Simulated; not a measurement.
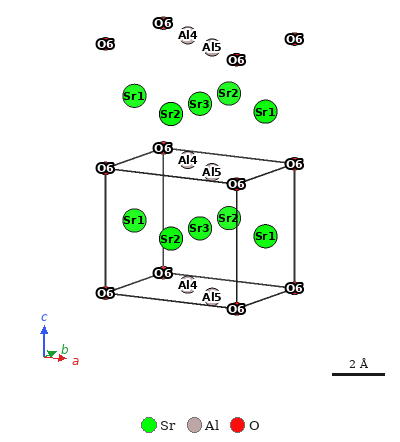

**Figure 1.** The structure as given in the input (ball-and-stick view of the cell of the calculation, repeated 1 × 1 × 2, seen slightly off an axis; atoms are numbered from 1 in the order of the input). An atom can appear more than once, as a periodic image.

## Run report: Sr3Al2O, single-point calculation

System: Sr3Al2O (6 atoms in the cell).
Method: DFT PBE, scalar-relativistic, plane waves, PAW, spin-polarised.

The structure was made by a generator, so it may or may not be a known phase. Figures and captions count atoms from 1; the log counts them from 0 in places.

Input file:
```yaml
crystal:
  lattice:
    - [7.5518783076, 0.0, 0.0]
    - [-3.7759391538, 6.5401184607, 0.0]
    - [0.0, 0.0, 4.8902420781]
  atoms:
    - { symbol: Sr, position: [0.0, 0.5, 0.5] }
    - { symbol: Sr, position: [0.5, 0.0, 0.5] }
    - { symbol: Sr, position: [0.5, 0.5, 0.5] }
    - { symbol: Al, position: [0.3333333333, 0.6666666667, 0.0] }
    - { symbol: Al, position: [0.6666666667, 0.3333333333, 0.0] }
    - { symbol: O, position: [0.0, 0.0, 0.0], spin: 1.0 }
basis:
  ecutwfc: 420
kpoints:
  mp_grid: { grid: [3, 3, 4] }
hamiltonian:
  xc: pbe
scf:
  occupations: { method: gaussian, width: 0.1 }
  lower_state_search: "off"
output:
  forces: true
  stress: true
  eigenvalues: true
  populations: true
magnetization:
  spin_polarized: true
```

Launched with:
```bash
dft run input.yaml --threads 1 --pin off --max-ram 2560MiB --backend cpu --events-out ev --progress --plain --runs-dir out
```

What the program printed:
```
Engine: dft, x86_64-unknown-linux-gnu
Pseudopotentials: kind: paw
Pseudopotential: Sr, paw, valence charge 10, recommended cutoff 420 eV (normal), Sr.paw
Pseudopotential: Al, paw, valence charge 3, recommended cutoff 420 eV (normal), Al.paw
Pseudopotential: O, paw, valence charge 6, recommended cutoff 420 eV (normal), O.paw
Functional definition: PBE
  parameter kappa = 0.804
  parameter beta = 0.06672455060314922
  exchange = pbe_x(kappa = kappa, mu = beta*pi^2/3)
  correlation = pbe_c(beta = beta)
Crystal: 6 atoms, lattice volume = 241.530 Å³
Basis set: ecut = 420 eV, 4733 PW (Γ), exchange–correlation on 108×108×72 points (8 copies of the dense FFT grid, shifted against one another)
Bands: 28, of which v1, the nominal top of the filled ones, is band 21 counted from 1 (20 counted from 0)
Symmetry: 24 space group operations
Space group: P6/mmm (ITA 191), of the structure as read, at distance tolerance 6.2e-5 Å
Magnetic group: BNS 191.233 (UNI 1463), of the structure as read, at distance tolerance 6.2e-5 Å
k-points: 9 of 36
Non-local potential: Sr, projectors of the file, l = 0: 3, l = 1: 2, l = 2: 2
Non-local potential: Al, projectors of the file, l = 0: 2, l = 1: 2, l = 2: 1
Non-local potential: O, projectors of the file, l = 0: 2, l = 1: 2, l = 2: 1
PAW form: soft (Blöchl's): semilocal exchange-correlation on the pseudo side does not see the compensation charge
PAW one-centre angular grid: Sr, 110 points (default); XC on 64 Gauss nodes
PAW one-centre angular grid: Al, 110 points (default); XC on 64 Gauss nodes
PAW one-centre angular grid: O, 110 points (default); XC on 64 Gauss nodes
Starting moments: Σ|m| = 1 μB on 1 of 6 sites
Initial wavefunctions: pseudopotential atomic-orbital guess
Functional: x = pbe(κ = 0.804, μ = 0.2195149727645171), c = pbe(β = 0.06672455060314922)
SCF iter   1: F=—  HF=-12302.791108 eV  |F-HF|=—  |Δ(HF+E_count)|=         —  Δρ=1.19e-1 (↑1.19e-1 ↓8.02e-2)  dr2=2.21e2  dr2_m=8.65e-1  M=-0.000 μB ∫|m|=0.031 μB  β_m=0.30  ethr=3.10e-3  ⟨swp⟩=14.3  Hψ=3729  notcnv=0
preconditioner: auto → Kerker (q_TF=auto, 2.038 Å⁻¹)  [metal: Δε(μ)=0.069 eV  Ē_g=4.470 eV  σ=0.100 eV  W_gap=0.35  n_scr=32 (ndim 8)  ℏωp=10.1 eV  f_vac=0.004  D(μ)=4.00/eV (n_scr^D=26)]
spin=Collinear: Kerker preconditioning applied to the charge; magnetization (m = ρ↑ − ρ↓) channel mixes plain (no charge-response kernel on spin).
SCF iter   2: F=—  HF=-12272.435607 eV  |F-HF|=—  |Δ(HF+E_count)|=    3.04e1  Δρ=5.50e-2 (↑3.71e-2 ↓5.50e-2)  dr2=2.19e1  dr2_m=2.16e-1  M=0.062 μB ∫|m|=0.245 μB  β_m=0.30  ethr=3.10e-3  ⟨swp⟩=7.8  Hψ=2863  notcnv=0  defer=24
SCF iter   3: F=—  HF=-12272.350680 eV  |F-HF|=—  |Δ(HF+E_count)|=   8.49e-2  Δρ=6.77e-2 (↑3.46e-2 ↓6.77e-2)  dr2=6.99e1  dr2_m=6.78e-1  M=1.653 μB ∫|m|=1.669 μB  β_m=1.00  ethr=3.10e-3  ⟨swp⟩=5.3  Hψ=1198  notcnv=0  defer=25
SCF iter   4: F=—  HF=-12292.605337 eV  |F-HF|=—  |Δ(HF+E_count)|=    2.03e1  Δρ=1.12e-1 (↑6.26e-2 ↓1.12e-1)  dr2=7.68e1  dr2_m=1.54e0  M=0.047 μB ∫|m|=0.137 μB  β_m=0.30  ethr=3.10e-3  ⟨swp⟩=6.7  Hψ=2205  notcnv=0  defer=9
SCF iter   5: F=—  HF=-12280.992544 eV  |F-HF|=—  |Δ(HF+E_count)|=    1.16e1  Δρ=7.48e-2 (↑4.27e-2 ↓7.48e-2)  dr2=4.60e1  dr2_m=6.10e-1  M=0.042 μB ∫|m|=0.112 μB  β_m=0.30  ethr=3.10e-3  ⟨swp⟩=3.1  Hψ=1117  notcnv=0  defer=15
SCF iter   6: F=—  HF=-12270.902375 eV  |F-HF|=—  |Δ(HF+E_count)|=    1.01e1  Δρ=3.05e-2 (↑1.31e-2 ↓3.05e-2)  dr2=1.20e1  dr2_m=2.17e-1  M=0.056 μB ∫|m|=0.158 μB  β_m=0.30  ethr=3.10e-3  ⟨swp⟩=4.2  Hψ=1178  notcnv=0  defer=16
SCF iter   7: F=—  HF=-12272.546442 eV  |F-HF|=—  |Δ(HF+E_count)|=    1.64e0  Δρ=4.37e-2 (↑2.93e-2 ↓4.37e-2)  dr2=2.07e1  dr2_m=1.20e-1  M=0.035 μB ∫|m|=0.095 μB  β_m=0.30  ethr=3.10e-3  ⟨swp⟩=2.0  Hψ=963  notcnv=0  defer=16
SCF iter   8: F=—  HF=-12272.004253 eV  |F-HF|=—  |Δ(HF+E_count)|=   5.42e-1  Δρ=7.03e-2 (↑6.61e-2 ↓7.03e-2)  dr2=9.60e1  dr2_m=1.96e-2  M=0.678 μB ∫|m|=0.678 μB  β_m=1.00  ethr=3.10e-3  ⟨swp⟩=5.2  Hψ=1114  notcnv=0  defer=23
SCF iter   9: F=—  HF=-12269.628402 eV  |F-HF|=—  |Δ(HF+E_count)|=    2.38e0  Δρ=1.96e-2 (↑9.41e-3 ↓1.96e-2)  dr2=4.71e0  dr2_m=7.42e-2  M=0.105 μB ∫|m|=0.192 μB  β_m=0.30  ethr=3.10e-3  ⟨swp⟩=4.7  Hψ=1207  notcnv=0  defer=10
SCF iter  10: F=—  HF=-12269.736923 eV  |F-HF|=—  |Δ(HF+E_count)|=   1.09e-1  Δρ=2.15e-2 (↑1.32e-2 ↓2.15e-2)  dr2=5.94e0  dr2_m=4.62e-2  M=0.075 μB ∫|m|=0.146 μB  β_m=0.30  ethr=3.10e-3  ⟨swp⟩=1.0  Hψ=630  notcnv=0  defer=11
SCF iter  11: F=—  HF=-12269.333290 eV  |F-HF|=—  |Δ(HF+E_count)|=   4.04e-1  Δρ=5.66e-3 (↑3.73e-3 ↓5.66e-3)  dr2=6.05e-1  dr2_m=8.04e-3  M=0.201 μB ∫|m|=0.271 μB  β_m=0.30  ethr=3.10e-3  ⟨swp⟩=2.8  Hψ=646  notcnv=0  defer=11
SCF iter  12: F=—  HF=-12269.487289 eV  |F-HF|=—  |Δ(HF+E_count)|=   1.54e-1  Δρ=1.45e-2 (↑1.05e-2 ↓1.45e-2)  dr2=3.18e0  dr2_m=1.19e-2  M=0.098 μB ∫|m|=0.171 μB  β_m=0.30  ethr=1.44e-3  ⟨swp⟩=2.0  Hψ=764  notcnv=0  defer=17
Mixer restart at iter 12: flushing history
spin-set hold released at iteration 12 (site moments contracting): the magnetisation degrees of freedom join the quasi-Newton model from the next iteration; the mixer history was flushed
SCF iter  13: F=—  HF=-12269.743086 eV  |F-HF|=—  |Δ(HF+E_count)|=   2.56e-1  Δρ=3.93e-2 (↑1.90e-2 ↓3.93e-2)  dr2=1.43e1  dr2_m=2.41e-1  M=0.807 μB ∫|m|=0.866 μB  β_m=0.20  ethr=1.44e-3  ⟨swp⟩=4.0  Hψ=843  notcnv=0  defer=17  recentre
SCF iter  14: F=—  HF=-12269.329117 eV  |F-HF|=—  |Δ(HF+E_count)|=   4.14e-1  Δρ=4.38e-3 (↑4.01e-3 ↓4.38e-3)  dr2=4.75e-1  dr2_m=4.31e-3  M=0.217 μB ∫|m|=0.305 μB  β_m=0.09  ethr=1.44e-3  ⟨swp⟩=3.1  Hψ=926  notcnv=0  defer=11
SCF iter  15: F=—  HF=-12269.312166 eV  |F-HF|=—  |Δ(HF+E_count)|=   1.70e-2  Δρ=5.00e-3 (↑1.57e-3 ↓5.00e-3)  dr2=3.09e-2  dr2_m=1.99e-2  M=0.379 μB ∫|m|=0.462 μB  β_m=0.56  ethr=1.13e-3  ⟨swp⟩=1.1  Hψ=498  notcnv=0  defer=12
SCF iter  16: F=—  HF=-12269.324078 eV  |F-HF|=—  |Δ(HF+E_count)|=   1.19e-2  Δρ=4.14e-3 (↑4.14e-3 ↓2.79e-3)  dr2=2.40e-1  dr2_m=7.36e-3  M=0.337 μB ∫|m|=0.459 μB  β_m=0.24  ethr=7.35e-5  ⟨swp⟩=2.2  Hψ=709  notcnv=0  defer=12
SCF iter  17: F=—  HF=-12269.337533 eV  |F-HF|=—  |Δ(HF+E_count)|=   1.35e-2  Δρ=3.82e-3 (↑3.82e-3 ↓2.53e-3)  dr2=1.00e-1  dr2_m=1.36e-2  M=0.468 μB ∫|m|=0.654 μB  β_m=0.37  ethr=7.35e-5  ⟨swp⟩=2.0  Hψ=652  notcnv=0  defer=13
SCF iter  18: F=—  HF=-12269.367693 eV  |F-HF|=—  |Δ(HF+E_count)|=   3.02e-2  Δρ=3.32e-3 (↑2.94e-3 ↓3.32e-3)  dr2=9.33e-2  dr2_m=1.11e-2  M=0.575 μB ∫|m|=0.875 μB  β_m=0.89  ethr=7.35e-5  ⟨swp⟩=2.1  Hψ=672  notcnv=0  defer=13
SCF iter  19: F=—  HF=-12269.407335 eV  |F-HF|=—  |Δ(HF+E_count)|=   3.96e-2  Δρ=8.47e-3 (↑4.36e-3 ↓8.47e-3)  dr2=9.70e-1  dr2_m=1.10e-2  M=0.379 μB ∫|m|=0.704 μB  β_m=0.16  ethr=7.35e-5  ⟨swp⟩=1.8  Hψ=629  notcnv=0  defer=13  recentre
SCF iter  20: F=—  HF=-12269.393948 eV  |F-HF|=—  |Δ(HF+E_count)|=   1.34e-2  Δρ=5.39e-3 (↑3.18e-3 ↓5.39e-3)  dr2=4.23e-1  dr2_m=5.16e-3  M=0.504 μB ∫|m|=0.865 μB  β_m=0.09  ethr=7.35e-5  ⟨swp⟩=1.5  Hψ=557  notcnv=0  defer=15
SCF iter  21: F=—  HF=-12269.391003 eV  |F-HF|=—  |Δ(HF+E_count)|=   2.95e-3  Δρ=2.60e-3 (↑2.60e-3 ↓2.27e-3)  dr2=2.56e-2  dr2_m=8.19e-3  M=0.704 μB ∫|m|=1.131 μB  β_m=0.30  ethr=7.35e-5  ⟨swp⟩=2.0  Hψ=584  notcnv=0  defer=15
SCF iter  22: F=—  HF=-12269.437519 eV  |F-HF|=—  |Δ(HF+E_count)|=   4.65e-2  Δρ=1.04e-2 (↑2.60e-3 ↓1.04e-2)  dr2=7.36e-1  dr2_m=3.70e-2  M=1.172 μB ∫|m|=1.672 μB  β_m=0.24  ethr=6.08e-5  ⟨swp⟩=2.7  Hψ=754  notcnv=0  defer=17  recentre
SCF iter  23: F=—  HF=-12269.407544 eV  |F-HF|=—  |Δ(HF+E_count)|=   3.00e-2  Δρ=3.23e-3 (↑2.16e-3 ↓3.23e-3)  dr2=4.58e-2  dr2_m=4.01e-3  M=0.989 μB ∫|m|=1.497 μB  β_m=0.19  ethr=6.08e-5  ⟨swp⟩=1.9  Hψ=701  notcnv=0  defer=17
SCF iter  24: F=—  HF=-12269.405492 eV  |F-HF|=—  |Δ(HF+E_count)|=   2.05e-3  Δρ=2.11e-3 (↑1.29e-3 ↓2.11e-3)  dr2=4.37e-2  dr2_m=1.38e-3  M=0.803 μB ∫|m|=1.225 μB  β_m=0.22  ethr=6.08e-5  ⟨swp⟩=2.2  Hψ=713  notcnv=0  defer=16
SCF iter  25: F=—  HF=-12269.409233 eV  |F-HF|=—  |Δ(HF+E_count)|=   3.74e-3  Δρ=1.19e-3 (↑5.13e-4 ↓1.19e-3)  dr2=2.88e-3  dr2_m=5.40e-4  M=0.956 μB ∫|m|=1.402 μB  β_m=0.52  ethr=6.08e-5  ⟨swp⟩=2.0  Hψ=698  notcnv=0  defer=16
SCF iter  26: F=—  HF=-12269.409502 eV  |F-HF|=—  |Δ(HF+E_count)|=   2.69e-4  Δρ=7.63e-4 (↑2.51e-4 ↓7.63e-4)  dr2=9.86e-4  dr2_m=2.24e-4  M=0.947 μB ∫|m|=1.376 μB  β_m=0.75  ethr=6.87e-6  ⟨swp⟩=2.0  Hψ=562  notcnv=0  defer=17
SCF iter  27: F=—  HF=-12269.409733 eV  |F-HF|=—  |Δ(HF+E_count)|=   2.31e-4  Δρ=3.88e-4 (↑1.21e-4 ↓3.88e-4)  dr2=9.59e-4  dr2_m=5.91e-5  M=0.953 μB ∫|m|=1.369 μB  β_m=0.67  ethr=2.35e-6  ⟨swp⟩=2.1  Hψ=568  notcnv=0  defer=17
SCF iter  28: F=—  HF=-12269.409741 eV  |F-HF|=—  |Δ(HF+E_count)|=   7.98e-6  Δρ=7.97e-5 (↑4.93e-5 ↓7.97e-5)  dr2=9.81e-5  dr2_m=2.34e-6  M=0.965 μB ∫|m|=1.372 μB  β_m=0.83  ethr=2.28e-6  ⟨swp⟩=1.4  Hψ=503  notcnv=0  defer=17
SCF iter  29: F=—  HF=-12269.409745 eV  |F-HF|=—  |Δ(HF+E_count)|=   3.96e-6  Δρ=7.16e-5 (↑3.41e-5 ↓7.16e-5)  dr2=4.81e-5  dr2_m=9.86e-7  M=0.972 μB ∫|m|=1.377 μB  β_m=0.72  ethr=2.33e-7  ⟨swp⟩=2.0  Hψ=613  notcnv=0  defer=17
SCF iter  30: F=—  HF=-12269.409746 eV  |F-HF|=—  |Δ(HF+E_count)|=   1.74e-6  Δρ=4.75e-5 (↑1.26e-5 ↓4.75e-5)  dr2=1.85e-5  dr2_m=7.62e-7  M=0.977 μB ∫|m|=1.383 μB  β_m=0.61  ethr=1.15e-7  ⟨swp⟩=1.5  Hψ=510  notcnv=0  defer=17
SCF iter  31: F=—  HF=-12269.409746 eV  |F-HF|=—  |Δ(HF+E_count)|=   3.22e-8  Δρ=1.52e-5 (↑4.26e-6 ↓1.52e-5)  dr2=1.88e-6  dr2_m=8.38e-8  M=0.976 μB ∫|m|=1.382 μB  β_m=0.81  ethr=4.40e-8  ⟨swp⟩=1.1  Hψ=487  notcnv=0  defer=17
iter 32 did not close the SCF: its close was put off for a magnetic moment that had not settled (scf_convergence_deferred on its scf_iter line)
SCF iter  32: F=-12269.409746 eV  HF=-12269.409746 eV  |F-HF|=7.01e-8  |Δ(HF+E_count)|=   5.48e-8  Δρ=4.28e-6 (↑8.94e-7 ↓4.28e-6)  dr2=9.81e-8  dr2_m=1.02e-8  M=0.976 μB ∫|m|=1.382 μB  β_m=0.90  ethr=2.38e-10  ⟨swp⟩=13.2  Hψ=3015  notcnv=0
SCF iter  33: F=-12269.409746 eV  HF=-12269.409746 eV  |F-HF|=3.63e-9  |Δ(HF+E_count)|=   6.21e-9  Δρ=1.14e-6 (↑2.53e-7 ↓1.14e-6)  dr2=5.57e-9  dr2_m=8.33e-10  M=0.976 μB ∫|m|=1.382 μB  ethr=2.34e-10  ⟨swp⟩=2.2  Hψ=1478  notcnv=0
SCF 1 converged in 33 iterations: F = -12269.409746 eV  dr2 = 5.57e-9
  greatest PAW one-centre occupation: 0.987 electrons in one spin orbital (limit 2), on the Sr atom at site 2 (counted from 0), in its partial waves of l = 0
```

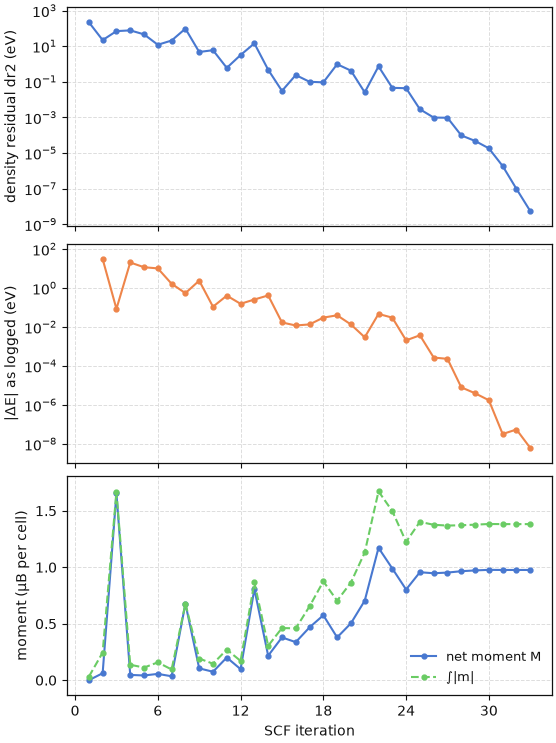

**Figure 2.** Convergence of the self-consistent field: density residual dr2, size of the energy change and magnetic moment against the SCF iteration. The residual falls unevenly and jumps up by a factor of two or more 7 times on the way down. The net moment goes from 0.0 to 1.0 μB per cell, with excursions between 0.0 and 1.7 on the way.

```
SCF converged after 33 iterations
Magnetization: 0.9761 μB (21.4880 up, 20.5120 down)
Absolute magnetization: 1.3814 μB (∫|ρ↑−ρ↓|, with the PAW one-centre terms)
Spin contamination: 0.2435 ħ² per cell (⟨S²⟩ above its minimum at these occupations)
Per-site moments (μB) at R_I (Å): [(-0.005169383136919425, 1.3512878629274887), (-0.005169383136919745, 1.351287862927489), (-0.005169383136919373, 1.3512878629274891), (0.025070833189166954, 1.351287862927489), (0.02507083318916694, 1.3512878629274887), (1.0234969199046933, 1.7985325766884068)]
Free energy (F): -12269.409746 eV
Harris-Foulkes:  -12269.409746 eV  (|F-HF|=3.63e-9)
Internal energy: -12269.379216 eV  (E = F + TS)
E sigma→0 (E₀):  -12269.394481 eV
Entropy (-TS):   -0.030531 eV (-5.088 meV/atom)
Fermi energy:    3.555215 eV
--- Per-component energies (eV) ---
  E_band       = -454.602138
  E_kinetic    = 937.796212
  E_local      = -2971.477122  (includes V_loc(G=0)·N_el)
  E_nonlocal   = 678.949552
  E_hartree    = 844.367428
  E_xc         = -663.713047
  E_vxc        = -625.189604  (∫ρ·V_xc dr)
  E_paw        = -9175.478183  (= ΣΔE_a)
  E_vpaw       = -163.416811  (= ΣTr[D̂ρ^β])
  E_aug_tail   = 0.002243  (compensation charges beyond the density's cutoff)
  E_ewald      = -1919.826298
  E_smearing   = -0.030531  (= −TS)
  E_closure    = -0.000000  (closes the sum)
  Σ components = -12269.409746   (vs F -12269.409746, Δ=0.00e0)
--- Forces (eV/Å), atoms counted from 1 ---
  atom   1  Sr     0.00000000    -0.00000000     0.00000000
  atom   2  Sr    -0.00000000     0.00000000     0.00000000
  atom   3  Sr     0.00000000     0.00000000     0.00000000
  atom   4  Al    -0.00000000     0.00000000     0.00000000
  atom   5  Al     0.00000000    -0.00000000    -0.00000000
  atom   6  O      0.00000000     0.00000000     0.00000000
  max |Σ_I F_I| component: 9.25e-18 eV/Å
--- Stress (GPa, compression-positive) ---
        0.577403      -0.000000      -0.000000
        0.000000       0.577403      -0.000000
       -0.000000      -0.000000       0.394274
  P = ⅓ Tr σ = 0.5164 GPa (5.164 kbar)
--- Band table (eV; the first three rows and the last of 18) ---
  k-point 0 ↑: bands = ["-32.5585", "-32.5229", "-32.5229", "-14.8155", "-14.7758", "-14.7758", "-14.5820", "-14.5195", "-14.4537", "-14.4537", "-14.3608", "-14.3608", "-12.6733", "-1.9631", "-0.1461", "1.6198", "1.6198", "2.1730", "2.1730", "2.5305", "2.8342", "3.6485", "4.3306", "4.6169", "4.6714", "4.6714", "5.0861", "5.0861"]
  k-point 1 ↑: bands = ["-32.5581", "-32.5225", "-32.5225", "-14.8108", "-14.7743", "-14.7743", "-14.5813", "-14.5406", "-14.4685", "-14.4685", "-14.3597", "-14.3597", "-12.6716", "-1.5252", "-0.4477", "1.6191", "1.6191", "2.0601", "2.5018", "2.6972", "2.6972", "3.2563", "4.1201", "4.1201", "4.6640", "5.0455", "5.0455", "5.7428"]
  k-point 2 ↑: bands = ["-32.5577", "-32.5222", "-32.5222", "-14.8060", "-14.7728", "-14.7728", "-14.5806", "-14.5614", "-14.4833", "-14.4833", "-14.3585", "-14.3585", "-12.6700", "-0.7933", "-0.6925", "0.8751", "1.6170", "1.6170", "2.3088", "3.6143", "3.6750", "3.6750", "3.7887", "3.7887", "4.4758", "4.4758", "5.0509", "6.6486"]
  k-point 8 ↓: bands = ["-32.5434", "-32.5434", "-32.5255", "-14.7545", "-14.7060", "-14.7060", "-14.5794", "-14.5794", "-14.5189", "-14.5189", "-14.4798", "-14.3998", "-10.9912", "-0.7063", "-0.7063", "1.9724", "1.9724", "2.8948", "3.0147", "3.1509", "3.1509", "4.1593", "4.1593", "4.6982", "5.2984", "5.2984", "5.3105", "5.4529"]
--- Löwdin populations: 6 sites ---
  site symbol       q [e]    m [muB]
     0     Sr      8.4746    -0.0144
     1     Sr      8.4746    -0.0144
     2     Sr      8.4746    -0.0144
     3     Al      4.5183     0.0131
     4     Al      4.5183     0.0131
     5      O      6.6736     1.0706
  spilling = 0.020619 (of n_electrons = 42.000000)
```

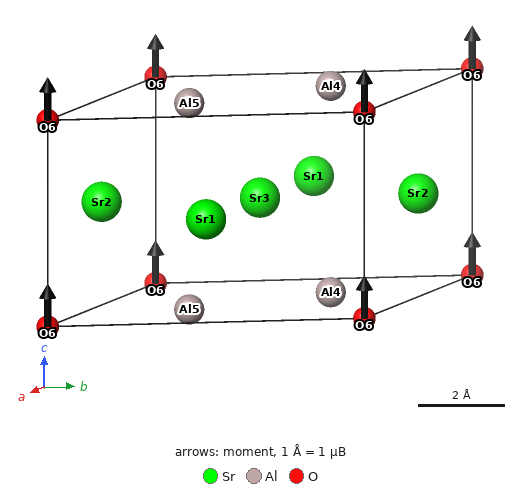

**Figure 3.** Magnetic moments of the sites as black arrows (ball-and-stick view of the cell of the calculation, seen slightly off an axis; atoms are numbered from 1 in the order of the input); small moments hardly show. The run is collinear, so the axis drawn is arbitrary. Site moments: O6 (1.02 μB). They are counted near the atoms and needn't add up to the moment of the cell.

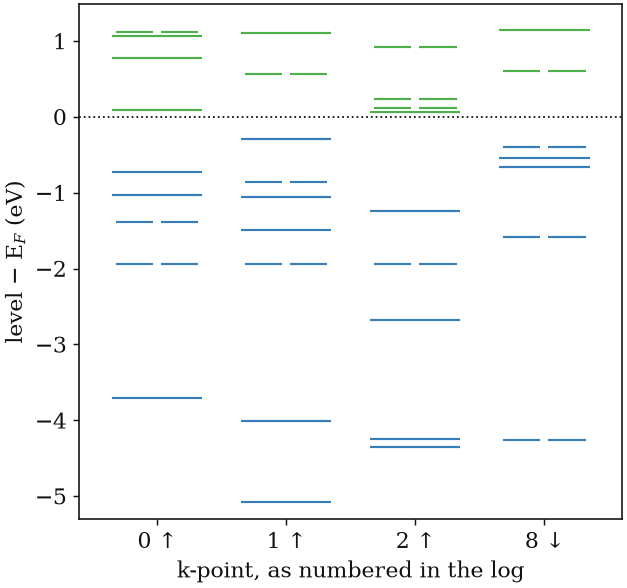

**Figure 4.** Kohn–Sham levels near the Fermi level (dotted) at the few k-points that the log prints; levels within 0.02 eV of each other stand side by side. The system is metallic on the full mesh.

Key numbers:

```json
{"quantity": "outcome", "value": "converged"}
{"quantity": "space group (tolerance 0.01 Å)", "value": "P6/mmm (191)"}
{"quantity": "electrons treated", "value": "42"}
{"quantity": "free energy", "value": "−12269.4097 eV"}
{"quantity": "Fermi energy", "value": "3.555 eV"}
{"quantity": "gap on the k-point mesh", "value": "none (metallic)"}
{"quantity": "net moment of the cell", "value": "0.98 μB"}
{"quantity": "integrated absolute moment", "value": "1.38 μB"}
{"quantity": "pressure", "value": "0.52 GPa"}
{"quantity": "largest force (length of the vector)", "value": "under 0.001 eV/Å"}
{"quantity": "hardware", "value": "1 thread of Intel Xeon @ 2.50GHz (Skylake/Cascade Lake), 189 GiB of memory available, shared host"}
{"quantity": "wall time", "value": "47 s"}
{"quantity": "peak memory", "value": "0.53 GiB"}
```
